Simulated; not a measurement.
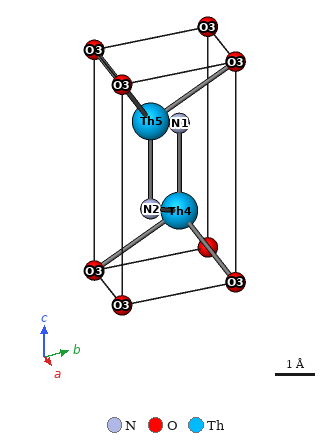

**Figure 1.** The structure as given in the input (ball-and-stick view of the cell of the calculation, seen slightly off an axis; atoms are numbered from 1 in the order of the input).

**Geometry relaxation, with input and output: Th2N2O (part 1 of 2)**

The run: geometry relaxation of Th2N2O (P-3m1, 5 atoms in the cell). Method and program: DFT PBEsol + D3(BJ), scalar-relativistic, plane waves, PAW, no spin polarisation.

The structure derives from a Materials Project entry. It belongs to a series of runs on one base structure; here: volume 15.384 Å³/atom. Figures and captions count atoms from 1; the log counts them from 0 in places.

### The program's output
```
Engine: dft, aarch64-unknown-linux-gnu
Pseudopotentials: kind: paw
Pseudopotential: N, paw, valence charge 5, recommended cutoff 420 eV (normal), N.paw
Pseudopotential: O, paw, valence charge 6, recommended cutoff 420 eV (normal), O.paw
Pseudopotential: Th, paw, valence charge 12, recommended cutoff 420 eV (normal), Th.paw
Functional definition: PBEsol
  exchange = pbesol_x
  correlation = pbesol_c
Crystal: 5 atoms, lattice volume = 76.920 Å³
Basis set: ecut = 420 eV, 1519 PW (Γ), exchange–correlation on 54×54×80 points (8 copies of the dense FFT grid, shifted against one another)
Bands: 25, of which v1, the nominal top of the filled ones, is band 20 counted from 1 (19 counted from 0)
Symmetry: 12 space group operations
Space group: P-3m1 (ITA 164), of the structure as read, at distance tolerance 4.3e-5 Å
k-points: 24 of 144
Non-local potential: N, projectors of the file, l = 0: 2, l = 1: 2, l = 2: 1
Non-local potential: O, projectors of the file, l = 0: 2, l = 1: 2, l = 2: 1
Non-local potential: Th, projectors of the file, l = 0: 3, l = 1: 2, l = 2: 2, l = 3: 3
PAW form: soft (Blöchl's): semilocal exchange-correlation on the pseudo side does not see the compensation charge
PAW frozen core: N, regenerated for the run's functional, and the local potential with it (the file was generated under x = pbe(κ = 0.804, μ = 0.2195149727645171), c = pbe(β = 0.06672455060314922))
PAW frozen core: O, regenerated for the run's functional, and the local potential with it (the file was generated under x = pbe(κ = 0.804, μ = 0.2195149727645171), c = pbe(β = 0.06672455060314922))
PAW frozen core: Th, regenerated for the run's functional, and the local potential with it (the file was generated under x = pbe(κ = 0.804, μ = 0.2195149727645171), c = pbe(β = 0.06672455060314922))
PAW one-centre angular grid: N, 110 points (default); XC on 64 Gauss nodes
PAW one-centre angular grid: O, 110 points (default); XC on 64 Gauss nodes
PAW one-centre angular grid: Th, 590 points (default); XC on 64 Gauss nodes
Initial density: superposition of atomic densities (neutral atoms: chi_scale 0, normalization atom), corrected by the library's trained network
Initial wavefunctions: pseudopotential atomic-orbital guess
Functional: x = pbesol(κ = 0.804, μ = 0.12345679012345678), c = pbesol(β = 0.046)
SCF iter   1: F=—  HF=-27440.909536 eV  |F-HF|=—  |Δ(HF+E_count)|=         —  Δρ=1.43e-2  dr2=1.76e-1  ethr=1.77e-3  ⟨swp⟩=5.3  Hψ=2848  notcnv=0
preconditioner: auto → Resta (q_TF=auto, 2.447 Å⁻¹)  ε∞=5.4  [insulator: Δε(μ)=1.680 eV  Ē_g=12.057 eV  σ=0.050 eV  W_gap=1.00  n_scr=22 (ndim 8)  ℏωp=25.4 eV  f_vac=0.000  D(μ)=0.00/eV (n_scr^D=0)  ε∞_Penn≈5.4]
SCF iter   2: F=—  HF=-27440.876653 eV  |F-HF|=—  |Δ(HF+E_count)|=   3.29e-2  Δρ=4.17e-3  dr2=1.30e-2  ethr=4.40e-4  ⟨swp⟩=2.9  Hψ=1186  notcnv=0  defer=24
SCF iter   3: F=—  HF=-27440.874730 eV  |F-HF|=—  |Δ(HF+E_count)|=   1.92e-3  Δρ=1.74e-3  dr2=2.32e-3  ethr=3.25e-5  ⟨swp⟩=2.1  Hψ=895  notcnv=0  defer=24
SCF iter   4: F=—  HF=-27440.874817 eV  |F-HF|=—  |Δ(HF+E_count)|=   8.70e-5  Δρ=9.50e-4  dr2=8.02e-4  ethr=5.80e-6  ⟨swp⟩=2.0  Hψ=1019  notcnv=0  defer=24
SCF iter   5: F=—  HF=-27440.874697 eV  |F-HF|=—  |Δ(HF+E_count)|=   1.20e-4  Δρ=2.03e-4  dr2=2.55e-5  ethr=2.01e-6  ⟨swp⟩=2.0  Hψ=790  notcnv=0  defer=24
SCF iter   6: F=—  HF=-27440.874679 eV  |F-HF|=—  |Δ(HF+E_count)|=   1.80e-5  Δρ=3.94e-5  dr2=1.08e-6  ethr=6.37e-8  ⟨swp⟩=2.6  Hψ=1113  notcnv=0  defer=23
SCF iter   7: F=-27440.874680 eV  HF=-27440.874680 eV  |F-HF|=2.78e-9  |Δ(HF+E_count)|=   1.82e-7  Δρ=6.20e-6  dr2=4.43e-8  ethr=2.50e-10  ⟨swp⟩=12.1  Hψ=3205  notcnv=0
SCF 1 converged in 7 iterations: F = -27440.874680 eV  dr2 = 4.43e-8
  greatest PAW one-centre occupation: 0.980 electrons in one spin orbital (limit 2), on the Th atom at site 4 (counted from 0), in its partial waves of l = 0
relax step   1: F+E_penalty+E_count = -27440.87467965 eV  Δ(F+E_penalty+E_count) = +0.000e0 eV  max|allowed force component| = 7.194e-1 eV/Å  Δτ_max = 0.0000 Å  P = +0.812 GPa  Ω = 76.920 Å³  fix = [volume]  reactions: volume +0.812 GPa  (7 SCF iters, dr2 threshold 1.00e-7 eV, accepted)
Basis set: ecut = 420 eV, 1531 PW (Γ), exchange–correlation on 54×54×80 points (8 copies of the dense FFT grid, shifted against one another)
Initial density: handed on by an earlier stage of this run
Initial wavefunctions: those handed on with the density
iter 1 solved again at ethr=1.77e-3 eV; its pass at ethr=3.10e-3 eV (dr2=7.10e-1 eV) is discarded
SCF iter   1: F=—  HF=-27440.865166 eV  |F-HF|=—  |Δ(HF+E_count)|=         —  Δρ=2.20e-2  dr2=7.25e-1  ethr=1.77e-3  ⟨swp⟩=1.0  Hψ=4412  notcnv=0
preconditioner: auto → Resta (q_TF=auto, 2.447 Å⁻¹)  ε∞=5.5  [insulator: Δε(μ)=1.134 eV  Ē_g=11.941 eV  σ=0.050 eV  W_gap=1.00  n_scr=22 (ndim 8)  ℏωp=25.4 eV  f_vac=0.004  D(μ)=0.00/eV (n_scr^D=0)  ε∞_Penn≈5.5]
SCF iter   2: F=—  HF=-27440.742020 eV  |F-HF|=—  |Δ(HF+E_count)|=   1.23e-1  Δρ=9.14e-3  dr2=6.73e-2  ethr=1.77e-3  ⟨swp⟩=2.4  Hψ=979  notcnv=0
SCF iter   3: F=—  HF=-27440.726126 eV  |F-HF|=—  |Δ(HF+E_count)|=   1.59e-2  Δρ=3.50e-3  dr2=1.66e-2  ethr=1.68e-4  ⟨swp⟩=2.8  Hψ=1178  notcnv=0  defer=24
SCF iter   4: F=—  HF=-27440.722267 eV  |F-HF|=—  |Δ(HF+E_count)|=   3.86e-3  Δρ=7.98e-4  dr2=4.60e-4  ethr=4.16e-5  ⟨swp⟩=2.3  Hψ=1016  notcnv=0  defer=24
SCF iter   5: F=—  HF=-27440.722248 eV  |F-HF|=—  |Δ(HF+E_count)|=   1.96e-5  Δρ=5.72e-4  dr2=2.06e-4  ethr=1.15e-6  ⟨swp⟩=2.0  Hψ=1022  notcnv=0  defer=24
SCF iter   6: F=—  HF=-27440.722214 eV  |F-HF|=—  |Δ(HF+E_count)|=   3.37e-5  Δρ=9.45e-5  dr2=4.35e-6  ethr=5.14e-7  ⟨swp⟩=2.0  Hψ=951  notcnv=0  defer=24
SCF iter   7: F=-27440.722216 eV  HF=-27440.722216 eV  |F-HF|=6.21e-8  |Δ(HF+E_count)|=   2.31e-6  Δρ=2.04e-5  dr2=4.08e-7  ethr=1.25e-9  ⟨swp⟩=12.5  Hψ=3373  notcnv=0
SCF 2 converged in 7 iterations: F = -27440.722216 eV  dr2 = 4.08e-7
relax step   2: F+E_penalty+E_count = -27440.72221642 eV  Δ(F+E_penalty+E_count) = +1.525e-1 eV  max|allowed force component| = 2.206e0 eV/Å  Δτ_max = 0.1154 Å  P = -5.937 GPa  Ω = 76.920 Å³  energy of the carried Pulay correction = +1.464e-16 eV  fix = [volume]  (7 SCF iters, dr2 threshold 5.00e-7 eV, rejected (line search))
iter 1 solved again at ethr=7.19e-4 eV; its pass at ethr=3.10e-3 eV (dr2=2.88e-1 eV) is discarded
SCF iter   1: F=—  HF=-27440.968475 eV  |F-HF|=—  |Δ(HF+E_count)|=         —  Δρ=1.42e-2  dr2=2.89e-1  ethr=7.19e-4  ⟨swp⟩=1.0  Hψ=4276  notcnv=0
preconditioner: auto → Resta (q_TF=auto, 2.447 Å⁻¹)  ε∞=5.4  [insulator: Δε(μ)=1.950 eV  Ē_g=12.158 eV  σ=0.050 eV  W_gap=1.00  n_scr=22 (ndim 8)  ℏωp=25.4 eV  f_vac=0.000  D(μ)=0.00/eV (n_scr^D=0)  ε∞_Penn≈5.4]
SCF iter   2: F=—  HF=-27440.915162 eV  |F-HF|=—  |Δ(HF+E_count)|=   5.33e-2  Δρ=5.75e-3  dr2=3.01e-2  ethr=7.19e-4  ⟨swp⟩=2.6  Hψ=986  notcnv=0
SCF iter   3: F=—  HF=-27440.908082 eV  |F-HF|=—  |Δ(HF+E_count)|=   7.08e-3  Δρ=2.35e-3  dr2=7.93e-3  ethr=7.52e-5  ⟨swp⟩=2.1  Hψ=1103  notcnv=0  defer=24
SCF iter   4: F=—  HF=-27440.906243 eV  |F-HF|=—  |Δ(HF+E_count)|=   1.84e-3  Δρ=7.12e-4  dr2=3.64e-4  ethr=1.98e-5  ⟨swp⟩=2.0  Hψ=982  notcnv=0  defer=24
SCF iter   5: F=—  HF=-27440.906186 eV  |F-HF|=—  |Δ(HF+E_count)|=   5.72e-5  Δρ=3.47e-4  dr2=7.54e-5  ethr=9.10e-7  ⟨swp⟩=2.0  Hψ=967  notcnv=0  defer=24
SCF iter   6: F=—  HF=-27440.906173 eV  |F-HF|=—  |Δ(HF+E_count)|=   1.28e-5  Δρ=8.02e-5  dr2=4.58e-6  ethr=1.89e-7  ⟨swp⟩=2.2  Hψ=840  notcnv=0  defer=24
SCF iter   7: F=—  HF=-27440.906173 eV  |F-HF|=—  |Δ(HF+E_count)|=   6.32e-7  Δρ=1.28e-5  dr2=1.14e-7  ethr=1.14e-8  ⟨swp⟩=2.9  Hψ=1080  notcnv=0  defer=24
SCF iter   8: F=—  HF=-27440.906174 eV  |F-HF|=—  |Δ(HF+E_count)|=   3.70e-7  Δρ=1.61e-6  dr2=2.69e-9  ethr=8.00e-12  ⟨swp⟩=11.0  Hψ=3548  notcnv=0
SCF iter   9: F=-27440.906174 eV  HF=-27440.906174 eV  |F-HF|=3.64e-12  |Δ(HF+E_count)|=   1.14e-9  Δρ=3.06e-7  dr2=1.31e-10  ethr=6.73e-12  ⟨swp⟩=2.5  Hψ=2070  notcnv=0
SCF 3 converged in 9 iterations: F = -27440.906174 eV  dr2 = 1.31e-10
relax step   3: F+E_penalty+E_count = -27440.90617385 eV  Δ(F+E_penalty+E_count) = -3.149e-2 eV  max|allowed force component| = 6.252e-2 eV/Å  Δτ_max = 0.0340 Å  P = -1.641 GPa  Ω = 76.920 Å³  energy of the carried Pulay correction = -1.098e-16 eV  fix = [volume]  reactions: volume -1.641 GPa  (9 SCF iters, accepted)
iter 1 solved again at ethr=7.36e-7 eV; its pass at ethr=3.10e-3 eV (dr2=2.94e-4 eV) is discarded
SCF iter   1: F=—  HF=-27440.907189 eV  |F-HF|=—  |Δ(HF+E_count)|=         —  Δρ=5.27e-4  dr2=2.90e-4  ethr=7.36e-7  ⟨swp⟩=2.5  Hψ=4088  notcnv=0
preconditioner: auto → Resta (q_TF=auto, 2.447 Å⁻¹)  ε∞=5.4  [insulator: Δε(μ)=1.886 eV  Ē_g=12.105 eV  σ=0.050 eV  W_gap=1.00  n_scr=22 (ndim 8)  ℏωp=25.4 eV  f_vac=0.000  D(μ)=0.00/eV (n_scr^D=0)  ε∞_Penn≈5.4]
SCF iter   2: F=—  HF=-27440.907135 eV  |F-HF|=—  |Δ(HF+E_count)|=   5.35e-5  Δρ=2.79e-4  dr2=6.11e-5  ethr=7.24e-7  ⟨swp⟩=2.0  Hψ=742  notcnv=0
SCF iter   3: F=—  HF=-27440.907124 eV  |F-HF|=—  |Δ(HF+E_count)|=   1.07e-5  Δρ=1.57e-4  dr2=2.50e-5  ethr=1.53e-7  ⟨swp⟩=2.0  Hψ=864  notcnv=0
SCF iter   4: F=—  HF=-27440.907120 eV  |F-HF|=—  |Δ(HF+E_count)|=   4.29e-6  Δρ=3.27e-5  dr2=7.25e-7  ethr=6.25e-8  ⟨swp⟩=2.0  Hψ=813  notcnv=0
SCF iter   5: F=-27440.907120 eV  HF=-27440.907120 eV  |F-HF|=1.67e-7  |Δ(HF+E_count)|=   1.12e-8  Δρ=2.05e-5  dr2=2.58e-7  ethr=1.25e-9  ⟨swp⟩=7.7  Hψ=2816  notcnv=0
SCF 4 converged in 5 iterations: F = -27440.907120 eV  dr2 = 2.58e-7
relax step   4: F+E_penalty+E_count = -27440.90711984 eV  Δ(F+E_penalty+E_count) = -9.460e-4 eV  max|allowed force component| = 2.001e-2 eV/Å  Δτ_max = 0.0067 Å  P = -1.805 GPa  Ω = 76.920 Å³  energy of the carried Pulay correction = +1.464e-16 eV  fix = [volume]  reactions: volume -1.805 GPa  (5 SCF iters, dr2 threshold 5.00e-7 eV, accepted)
Initial wavefunctions: pseudopotential atomic-orbital guess (no wavefunctions were taken with the density)
iter 1 solved again at ethr=5.55e-9 eV; its pass at ethr=3.10e-3 eV (dr2=2.22e-6 eV) is discarded
SCF iter   1: F=—  HF=-27440.907691 eV  |F-HF|=—  |Δ(HF+E_count)|=         —  Δρ=1.12e-4  dr2=1.18e-6  ethr=5.55e-9  ⟨swp⟩=4.8  Hψ=5258  notcnv=0
preconditioner: auto → Resta (q_TF=auto, 2.447 Å⁻¹)  ε∞=5.4  [insulator: Δε(μ)=1.887 eV  Ē_g=12.105 eV  σ=0.050 eV  W_gap=1.00  n_scr=22 (ndim 8)  ℏωp=25.4 eV  f_vac=0.000  D(μ)=0.00/eV (n_scr^D=0)  ε∞_Penn≈5.4]
SCF iter   2: F=—  HF=-27440.907688 eV  |F-HF|=—  |Δ(HF+E_count)|=   2.75e-6  Δρ=5.71e-5  dr2=2.87e-7  ethr=2.96e-9  ⟨swp⟩=2.0  Hψ=812  notcnv=0
SCF iter   3: F=—  HF=-27440.907690 eV  |F-HF|=—  |Δ(HF+E_count)|=   1.59e-6  Δρ=2.16e-5  dr2=7.90e-8  ethr=7.18e-10  ⟨swp⟩=2.0  Hψ=1019  notcnv=0
SCF iter   4: F=—  HF=-27440.907690 eV  |F-HF|=—  |Δ(HF+E_count)|=   2.15e-7  Δρ=2.19e-6  dr2=3.45e-9  ethr=1.98e-10  ⟨swp⟩=2.0  Hψ=1015  notcnv=0
SCF iter   5: F=-27440.907690 eV  HF=-27440.907690 eV  |F-HF|=4.58e-10  |Δ(HF+E_count)|=  2.66e-10  Δρ=1.20e-6  dr2=1.24e-9  ethr=8.00e-12  ⟨swp⟩=7.1  Hψ=2313  notcnv=0
SCF 5 converged in 5 iterations: F = -27440.907690 eV  dr2 = 1.24e-9
relax step   5: F+E_penalty+E_count = -27440.90769028 eV  Δ(F+E_penalty+E_count) = -5.704e-4 eV  max|allowed force component| = 1.976e-2 eV/Å  Δτ_max = 0.0000 Å  P = -1.798 GPa  Ω = 76.920 Å³  fix = [volume]  reactions: volume -1.798 GPa  stress off target by 2.23e-1 GPa on what of the cell is left free  SCF on the basis re-selected at this cell (its energy is not comparable with the rows above)  (5 SCF iters)
```

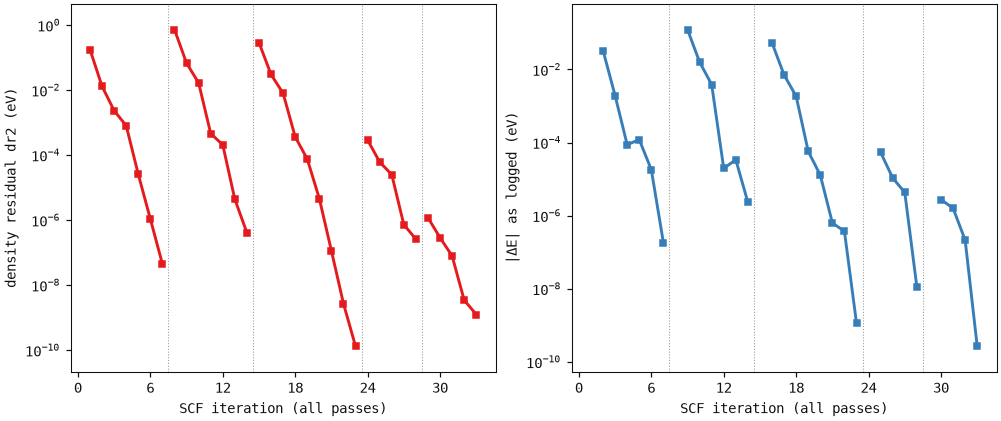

**Figure 2.** Convergence of the self-consistent field: density residual dr2 and size of the energy change against the SCF iteration. The dotted lines part the SCF passes of the relaxation: geometry steps, rejected trials and re-solves on a re-selected basis. The 5 passes take 5 to 9 iterations each, 33 in all.

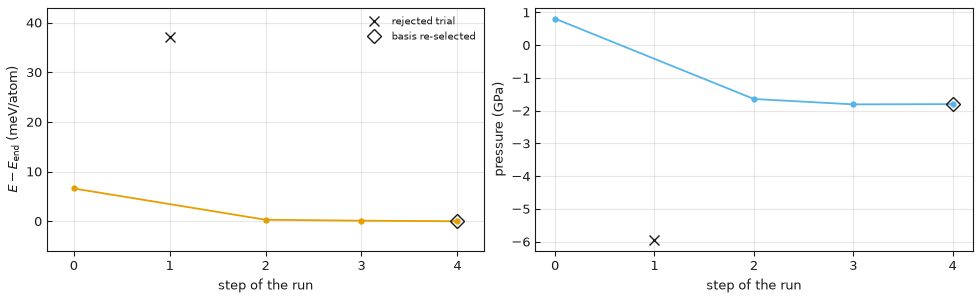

**Figure 3.** Progress of the relaxation, step by step (the first geometry is step 0 here and step 1 in the log).

Run time: the run behind this (5 atoms in its input) took 3.5 s (wall time) on 8 threads of Arm Neoverse V1, with a peak memory of 0.49 GiB. Launch command: `dft run input.yaml --threads 8 --pin off --max-ram 12288MiB --backend cpu --events-out ev --progress --plain --runs-dir out`. The host was shared, so the time is rough. The program was a development build.
